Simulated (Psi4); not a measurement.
**UM06-2X/cc-pVTZ run of NCO (nco radical)**

Aim: the vertical doublet–quartet gap of NCO (nco radical) at UM06-2X/cc-pVTZ, from 2 runs. 

The results are computed with Psi4 1.11.

**The experiment to reproduce.**

NIST CCCBDB quotes, for the gas: dipole moment 0.64 D.

The runs below are set against these values where they give the same quantity.

### 1 Starting point

NCO: 3 atoms, total charge 0, spin state doublet. SMILES: `[N]=C=O`. Geometry: relaxed at PBE0-D4/def2-TZVP.

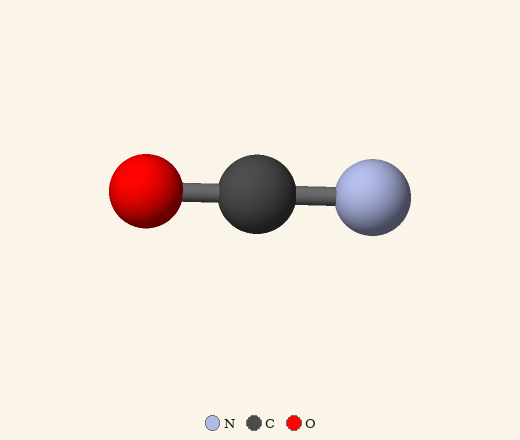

Viewed from a chosen angle; nitrogen light blue, carbon dark grey, oxygen red.

### 2 Energy and gradient at UM06-2X/cc-pVTZ

File cno.dat:

```
memory 1.6 GB

molecule mol {
  0 2
  N      0.968200     0.423100     0.579200
  C     -0.013800    -0.006000    -0.008300
  O     -0.954400    -0.417100    -0.571000
  units angstrom
  symmetry c1
}

set reference uks
set puream true
set e_convergence 1e-09
set d_convergence 1e-08
set scf_type pk
set dft_radial_points 99
set dft_spherical_points 590
set maxiter 100

result, w = gradient("m06-2x/cc-pVTZ", return_wfn=True)
oeprop(w, "QUADRUPOLE", "DIPOLE", "LOWDIN_CHARGES")
```

Run with:

```bash
psi4 cno.dat cno.out -n 1
```

cno.out:

```text
[...]
  Running in c1 symmetry.
[...]
  Nuclear repulsion =   52.268880456139911
[...]
  Multiplicity = 2
[...]
  Nalpha       = 11
  Nbeta        = 10
[...]
    Number of basis functions: 90
[...]
   @UKS iter   1:  -167.93721756351067   -6.12312e-01   4.45327e-03 DIIS/ADIIS
[...]
   @UKS iter  14:  -167.99935038919062   -2.13163e-12   4.63877e-09 DIIS
[...]
   @S^2 Observed:                7.666535264E-01
[...]
    Orbital Energies [Eh]
    ---------------------
    Alpha Occupied:
       1A    -19.742159     2A    -14.831053     3A    -10.704643
       4A     -1.291899     5A     -1.077591     6A     -0.664095
       7A     -0.607502     8A     -0.589802     9A     -0.527393
      10A     -0.436739    11A     -0.406375
    Alpha Virtual:
      12A      0.069290    13A      0.086153    14A      0.099150
      15A      0.257559    16A      0.298011    17A      0.301974
      18A      0.394830    19A      0.473501    20A      0.512329
      21A      0.521896    22A      0.557775    23A      0.610141
      24A      0.610283    25A      0.727968    26A      0.737816
[...]
  @UKS Final Energy:  -167.99935038919062
   => Energetics <=
    Nuclear Repulsion Energy =             52.2688804561399110
    One-Electron Energy =                -331.1516462288547018
    Two-Electron Energy =                 120.8698638762382416
    DFT Exchange-Correlation Energy =      -9.9864484927141000
    Empirical Dispersion Energy =           0.0000000000000000
    VV10 Nonlocal Energy =                  0.0000000000000000
    Total Energy =                       -167.9993503891906244
[...]
  -Total Gradient:
     Atom            X                  Y                   Z
    ------   -----------------  -----------------  -----------------
       1       -0.000003547198     0.000001951945     0.000567574083
       2        0.000007539340    -0.000004147478     0.003965733644
       3       -0.000003989441     0.000002193995    -0.004510482227
[...]
 Multipole Moments:
 ------------------------------------------------------------------------------------
     Multipole            Electronic (a.u.)      Nuclear  (a.u.)        Total (a.u.)
 ------------------------------------------------------------------------------------
 L = 1.  Multiply by 2.5417464519 to convert [e a0] to [Debye]
 Dipole X            :          0.0000398           -0.0000003            0.0000395
 Dipole Y            :         -0.0000215            0.0000002           -0.0000213
 Dipole Z            :         -0.2383625           -0.0091017           -0.2474641
 Magnitude           :                                                    0.2474641
 L = 2.  Multiply by 1.3450342976 to convert [e a0^2] to [Debye ang]
 Quadrupole XX       :        -11.0861658            0.0000001          -11.0861656
 Quadrupole XY       :         -0.3943000           -0.0000001           -0.3943001
[...]
```

Wall time 43 s (1 thread of Intel Xeon Platinum 8259CL at 2.50GHz (Skylake/Cascade Lake), shared host); peak memory 0.84 GiB.

### 3 The quartet

File cno.xyz:

```xyz
3
CNO
N      0.968200     0.423100     0.579200
C     -0.013800    -0.006000    -0.008300
O     -0.954400    -0.417100    -0.571000
```

File cno.py:

```python
import psi4

psi4.set_memory(1600000000)
psi4.set_num_threads(1)
psi4.core.set_output_file('output.dat', False)

with open('cno.xyz') as f:
    atoms = ''.join(f.readlines()[2:])
m = psi4.geometry('0 4\n' + atoms + 'symmetry c1')

psi4.set_options({
    'basis': 'cc-pVTZ',
    'reference': 'uks',
    'puream': True,
    'e_convergence': 1e-09,
    'd_convergence': 1e-08,
    'scf_type': 'pk',
    'dft_radial_points': 99,
    'dft_spherical_points': 590,
    'maxiter': 100,
})

energy_value, wavefunction = psi4.gradient("m06-2x", return_wfn=True)
psi4.oeprop(wavefunction, "QUADRUPOLE", "MULLIKEN_CHARGES", "WIBERG_LOWDIN_INDICES")
print('gradient / Eh bohr^-1')
print(energy_value.np.round(6))
print(f'energy = {wavefunction.energy():.10f} Eh')
```

Run with:

```bash
python cno.py
```

output.dat (excerpt; [...] marks lines left out):

```text
[...]
  Running in c1 symmetry.
[...]
  Nuclear repulsion =   52.268880456139911
[...]
  Multiplicity = 4
[...]
  Nalpha       = 12
  Nbeta        = 9
[...]
    Number of basis functions: 90
[...]
   @UKS iter   1:  -167.71223525495415   -3.87330e-01   3.19273e-03 DIIS/ADIIS
[...]
   @UKS iter  14:  -167.75098654536663   -9.97602e-12   6.33980e-09 DIIS
[...]
   @S^2 Observed:                3.773677713E+00
[...]
  @UKS Final Energy:  -167.75098654536663
   => Energetics <=
    Nuclear Repulsion Energy =             52.2688804561399110
    One-Electron Energy =                -331.0312578649578654
    Two-Electron Energy =                 121.0105980873540545
    DFT Exchange-Correlation Energy =      -9.9992072239027348
    Empirical Dispersion Energy =           0.0000000000000000
    VV10 Nonlocal Energy =                  0.0000000000000000
    Total Energy =                       -167.7509865453666293
[...]
  -Total Gradient:
     Atom            X                  Y                   Z
    ------   -----------------  -----------------  -----------------
       1        0.000044089063    -0.000024029749    -0.242169428981
       2       -0.000096106693     0.000052383190     0.156345193205
       3        0.000052111393    -0.000028404571     0.085831982068
[...]
 Multipole Moments:
 ------------------------------------------------------------------------------------
     Multipole            Electronic (a.u.)      Nuclear  (a.u.)        Total (a.u.)
 ------------------------------------------------------------------------------------
 L = 1.  Multiply by 2.5417464519 to convert [e a0] to [Debye]
 Dipole X            :         -0.0002030           -0.0000003           -0.0002034
 Dipole Y            :          0.0001106            0.0000002            0.0001108
 Dipole Z            :          0.0899124           -0.0091017            0.0808107
 Magnitude           :                                                    0.0808110
 L = 2.  Multiply by 1.3450342976 to convert [e a0^2] to [Debye ang]
 Quadrupole XX       :        -11.7304482            0.0000001          -11.7304480
 Quadrupole XY       :          0.4538538           -0.0000001            0.4538537
[...]
  Mulliken Charges: (a.u.)
   Center  Symbol    Alpha    Beta     Spin     Total
[...]
```

The script printed:

```text
gradient / Eh bohr^-1
[[ 4.40000e-05 -2.40000e-05 -2.42169e-01]
 [-9.60000e-05  5.20000e-05  1.56345e-01]
 [ 5.20000e-05 -2.80000e-05  8.58320e-02]]
energy = -167.7509865454 Eh
```

Wall time 43 s (1 thread of Intel Xeon Platinum 8259CL at 2.50GHz (Skylake/Cascade Lake), shared host); peak memory 0.84 GiB.

### 4 Outcome

Level: UM06-2X/cc-pVTZ.

```
                                        quantity          value
                           doublet: total energy  -167.99935 Eh
                          doublet: dipole moment         0.63 D
     doublet: HOMO energy (highest over α and β)      -10.45 eV
      doublet: LUMO energy (lowest over α and β)       -4.75 eV
                                   doublet: ⟨S²⟩          0.767
               doublet: largest force on an atom     0.232 eV/Å
                           quartet: total energy  -167.75099 Eh
                          quartet: dipole moment         0.21 D
     quartet: HOMO energy (highest over α and β)       -3.59 eV
                                   quartet: ⟨S²⟩          3.774
               quartet: largest force on an atom    12.453 eV/Å
vertical energy of the quartet above the doublet       6.758 eV
```

In words: At this shape the quartet lies 6.76 eV (652 kJ/mol) above the doublet. The measured dipole moment is 0.64 D (NIST CCCBDB); the computed value is 0.01 D (1.7 %) too low. Mulliken charges (quartet) run from -0.07 on O3 to +0.06 on N1.
